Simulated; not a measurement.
# The substitutional impurity Ta_Si in Si3N4 (P6_3/m) at charge +1, part 2 of 2

Wanted: the geometry of Ta_Si at charge +1 in Si3N4 (P6_3/m), and the states that it brings. We take a cell of 126 host atoms with 1 Si taken out and 1 Ta put in.

Plane-wave PAW DFT, PBEsol; relaxation and single points of a defect supercell at fixed charge in a uniform background.

So far: The starting structure; Relaxation, PBEsol.

**3. Single point on the relaxed structure**

Level of this step: plane-wave PAW DFT, PBEsol; single point of a charged defect supercell on the structure relaxed with PBEsol; PAW set soft_1.

The relaxed structure is kept and the sampling changed to a 2×2×2 shifted mesh. This run also reports how far each state near the gap is spread.

The sampling is now a 2×2×2 shifted mesh.

Input file qp1.point/input.yaml:

```yaml
crystal:
  checkpoint: "../qp1.relax.run"
  host: checkpoint
total_charge: 1
basis:
  ecutwfc: 420
  xc_grid: 2
hamiltonian:
  xc: pbesol
  pseudopotentials: { kind: paw, paw: { folder: soft_1 }, xc_functional: pbe }
kpoints:
  mp_grid: { grid: [2, 2, 2], shift: [0.5, 0.5, 0.5] }
scf:
  occupations: { method: fermi_dirac, width: 0.01 }
  max_iter: 60
output:
  forces: true
  eigenvalues: true
  charged_corrections:
    epsilon: [4.29, 4.29, 4.37]
    static_epsilon: [8.29, 8.29, 8.25]
    defect_position: [0.352834, 0.473222, 0.583333]
  eigenstates: { localisation: true }
  populations: true
  band_densities: [{ bands: [v1, v1] }, { bands: [c1, c1] }]
  write_density: true
  write_potential: true
  volumetric_format: npy
  elf: true
checkpoint:
  read: "../qp1.relax.run"
  write: "../qp1.point.run"
  compress: false
  write_wavefunctions: false
  write_every: 100000
```

The run is started by

```
> dft run input.yaml --threads 4 --pin off --max-ram 15073MiB --backend cpu --events-out ev --progress --plain --runs-dir out
```

Numbers of over 12 decimals in the logs are rounded to 6 here.

Log:

```text
[...]
crystal.checkpoint: the structure is that of <dir>, a `relax` run, at its step 6: its result, under pbesol at a charge of 1 e; 126 atoms read, 0 with a starting moment; crystal.structure_sha256 for this input is
[...]
Crystal: 126 atoms, lattice volume = 1318.628 Å³
Basis set: ecut = 420 eV, 25805 PW (Γ), exchange–correlation on 180×180×120 points (8 copies of the dense FFT grid, shifted against one another)
Bands: 418, of which v1, the nominal top of the filled ones, is band 292 counted from 1 (291 counted from 0)
Symmetry: 1 space group operations
[...]
k-points: 4 of 8 (time reversal used)
[...]
Stability of the state it starts from, as read at its close in the unpolarized treatment: not read negative (Ritz values of 1 − χ₀K, real part plus size of imaginary part, from 1.1 to 1.6, by its mixing steps under no symmetry)
[...]
iter 1 solved again at ethr=5.08e-8 eV; its pass at ethr=3.10e-3 eV (dr2=2.97e-4 eV) is discarded
[...]
SCF iter   4: F=-70158.127791 eV  HF=-70158.127791 eV  |F-HF|=2.30e-8  |Δ(HF+E_count)|=   4.23e-8  Δρ=1.19e-6  dr2=3.01e-8  ethr=1.71e-11  ⟨swp⟩=15.0  Hψ=11621  notcnv=0
SCF 1 converged in 4 iterations: F = -70158.127791 eV  dr2 = 3.01e-8
[...]
SCF converged after 4 iterations
Free energy (F): -70158.127791 eV
[...]
Internal energy: -70158.127791 eV  (E = F + TS)
E sigma→0 (E₀):  -70158.127791 eV
Fermi energy:    9.490123 eV
[...]
--- Forces (eV/Å), atoms counted from 1 ---
  atom   1  Si     0.00006376     0.00056186    -0.00014042
  atom   2  Si     0.00214005    -0.00010563     0.00252613
  [... 41 atoms left out ...]
  atom  44  Ta     0.00492057    -0.00500424     0.00248742
  [... 11 atoms left out ...]
  atom  56  Si     0.00188136    -0.00057118    -0.00172078
  [... 5 atoms left out ...]
  atom  62  N     -0.00231775     0.00281940    -0.00149050
  [... 4 atoms left out ...]
  atom  67  N     -0.00032834     0.00453343    -0.00444840
  [... 3 atoms left out ...]
  atom  71  N     -0.00381826     0.00146213    -0.00020426
  [... 11 atoms left out ...]
  atom  83  N     -0.00193049    -0.00033727     0.00175755
  [... 2 atoms left out ...]
  atom  86  Si     0.00153103    -0.00008212    -0.00217391
  [... 4 atoms left out ...]
  atom  91  Si    -0.00279230     0.00039568     0.00125315
  [... 21 atoms left out ...]
  atom 113  N      0.00090320     0.00029647    -0.00285485
  [... 13 atoms left out ...]
  max |Σ_I F_I| component: 3.52e-5 eV/Å
[...]
F Makov-Payne    = n/a  (the rows are of the electrons' constant alone; dft place-levels tells what screens the charge)
[...]
--- Band table (eV) ---
[...]
[... further k-points left out ...]
--- Löwdin populations: 126 sites ---
  site symbol       q [e]
     0     Si      2.6379
     1     Si      2.6587
  [... 41 atoms left out ...]
    43     Ta     11.6371
  [... 11 atoms left out ...]
    55     Si      2.6522
  [... 5 atoms left out ...]
    61      N      5.8053
  [... 4 atoms left out ...]
    66      N      5.7788
  [... 3 atoms left out ...]
    70      N      5.7888
  [... 11 atoms left out ...]
    82      N      5.8897
  [... 2 atoms left out ...]
    85     Si      2.6587
  [... 4 atoms left out ...]
    90     Si      2.6477
  [... 21 atoms left out ...]
   112      N      5.7888
  [... 13 atoms left out ...]
  spilling = 0.013730 (of n_electrons = 584.000000)
--- Band densities, each state counted as filled ---
  window                                       electrons  max residual (eV)  cut levels
  bands: [v1, v1]                               2.000000             2.3e-9           0
  bands: [c1, c1]                               2.000000             7.9e-5           0
```

The job ended after 3.5 min (4 threads of Arm Neoverse V1, shared host; peak memory 8.9 GiB).

Under PBEsol at a 2×2×2 shifted mesh the largest force component on this structure is 0.01 eV/Å.

From eigenstates.tsv, first k-point; energies on the run's zero. The participation number counts the atoms that a state is spread over, of 126; bands count from 0.

```tsv
spin	band	energy (eV)	occupation	participation	largest share on	share
both	286	7.746	2.00	19.9	N22	0.10
both	287	7.811	2.00	58.6	N36	0.03
both	288	7.860	2.00	31.3	N23	0.07
both	289	7.971	2.00	27.9	N19	0.07
both	290	7.996	2.00	72.3	N21	0.02
both	291	8.062	2.00	43.9	N63	0.05
both	292	10.830	0.00	3.8	Ta44	0.50
both	293	11.345	0.00	4.3	Ta44	0.45
both	294	11.868	0.00	7.6	Ta44	0.32
both	295	12.349	0.00	7.2	Ta44	0.34
both	296	12.683	0.00	17.0	Ta44	0.21
```

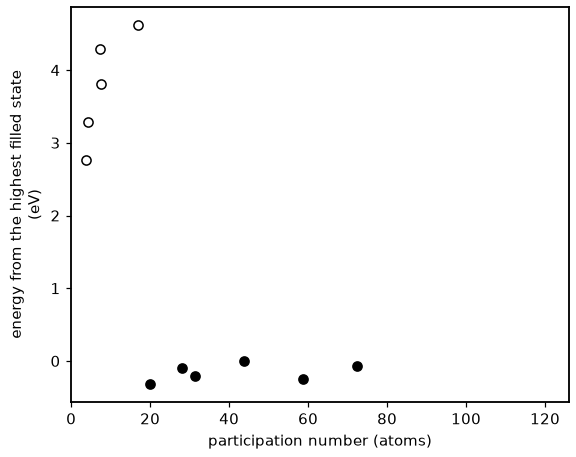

States next to the filling edge at the first k-point: energy against spread. Filled marks are occupied, open marks empty.

Under PBEsol at the first k-point of a 2×2×2 shifted mesh, the highest filled state is spread over 44 of 126 atoms, and the lowest empty one, 2.77 eV above it, is spread over 4 of 126 atoms.

Löwdin populations of the atoms near the centre, and their excess over far atoms of the same element, which can also hold differences between inequivalent host sites (the log counts sites from 0):

```tsv
atom	distance from the centre (Å)	electrons	excess
Ta44	0.11	11.637	-
N67	1.81	5.779	-0.123
N62	1.92	5.805	-0.096
N113	1.95	5.789	-0.113
N71	1.95	5.789	-0.113
N83	2.95	5.890	-0.012
Si86	2.97	2.659	0.021
Si2	2.97	2.659	0.021
```

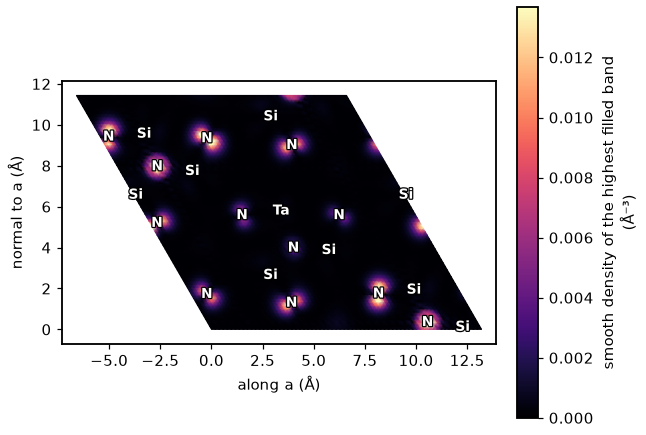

Smooth density of the highest filled band in the ab plane at fractional z = 0.583, through the centre, with atoms of Si and Ta and N within 0.45 Å of it.

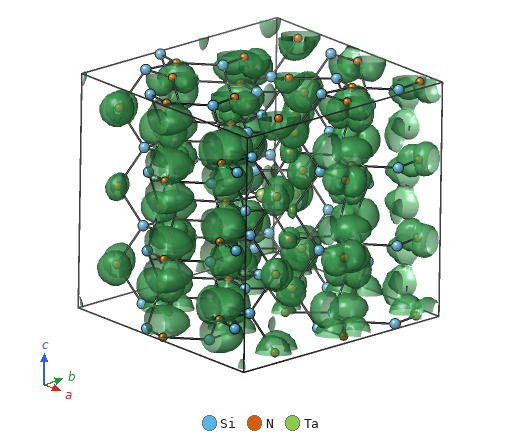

Surface of smooth density of the highest filled band = 0.0032 Å⁻³, which holds about 70 % of the integral of its size.

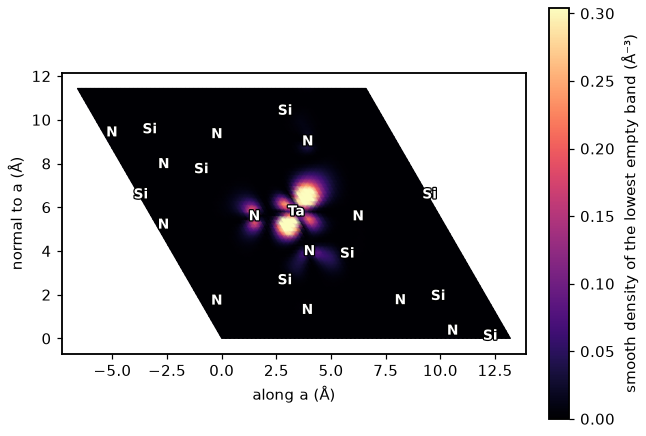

Smooth density of the lowest empty band in the ab plane at fractional z = 0.583, through the centre, with atoms of Si and Ta and N within 0.45 Å of it.

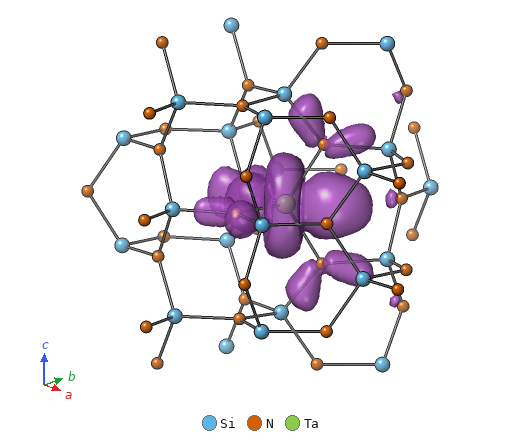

Surface of smooth density of the lowest empty band = 0.023 Å⁻³, which holds about 70 % of the integral of its size. Atoms within 5.5 Å of the centre are drawn.

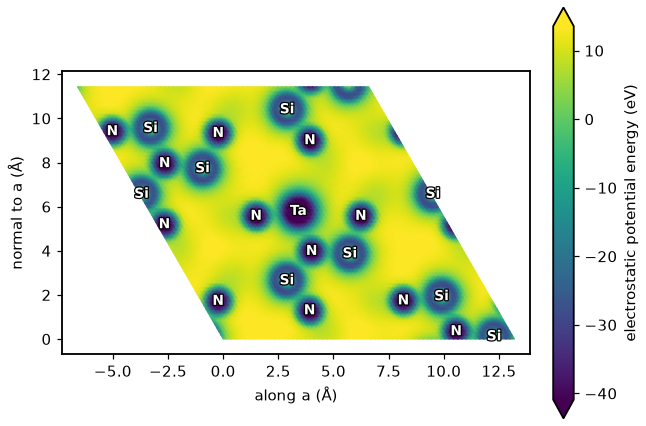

Electrostatic potential energy in the ab plane at fractional z = 0.583, through the centre, with atoms of Si and Ta and N within 0.45 Å of it. With pseudopotentials it is smooth inside the atoms' cores, unlike the true potential.

**4. Summary of results**

| Property | Result |
| --- | --- |
| charge | +1 |
| total moment | none, the run has no spin polarisation |
| energy gained in the first finished relaxation of this state as set up | 7.66 eV, from the randomly displaced start |
| largest displacement from the ideal sites | 0.21 Å |
| neighbours of Ta44 | N 1.90, N 1.90, N 1.91, N 1.92, N 2.84, Si 2.97, Si 2.97, Si 3.02 Å |
| correction by place-levels, image charge and alignment (PBEsol) | 0.38 eV |
| move of Ta44 off its site | 0.12 Å |
| highest filled state at the first k-point | spread over 44 of 126 atoms |
| lowest empty state at the first k-point | 2.77 eV above it, spread over 4 of 126 atoms |

**Reading.** At charge +1 the cell relaxes by 7.66 eV from its start (a figure that depends in part on that start) in its first finished relaxation; after the last one (PBEsol) atoms stand up to 0.21 Å from the ideal sites; at the first k-point the highest filled state is spread over 44 of 126 atoms and the lowest empty one lies 2.77 eV above it. place-levels (PBEsol) holds charge +1 at 0 μB, and puts (+1/0) at 2.40 eV above the valence top, with a gap of 4.19 eV. The energy fell by 7.663 eV from the randomly displaced start; against the sites as typed, N113 ends farthest off, by 0.21 Å, once the mean shift is taken out. Against a neutral run at the same places, place-levels reads the difference in charge as narrow (1.13 Å where it is widest against the cell, wide from 1.51 Å); the carrier so read can be that of either run. Keep in mind: the images are only 8.7 Å apart; PBEsol makes the gap too small and tends to spread out bound carriers; spin–orbit coupling, which can matter with heavy atoms, is left out.

[Logs are printed without paths, hosts, clocks, repeated set-up lines and the standing remarks that a program may print on its own settings, such as how far it seeks lower states.]

[Hosts, paths, dates, database ids (printed as entryN), source tags and the programs' standing remarks are cut or masked in the printed files.]

[A defect's name tells the site on which it was built; relaxed atoms can leave that site.]

[For some hosts the program warned that the k-mesh of the response run may be too coarse for force constants and the static dielectric constant; such warnings are not shown here.]
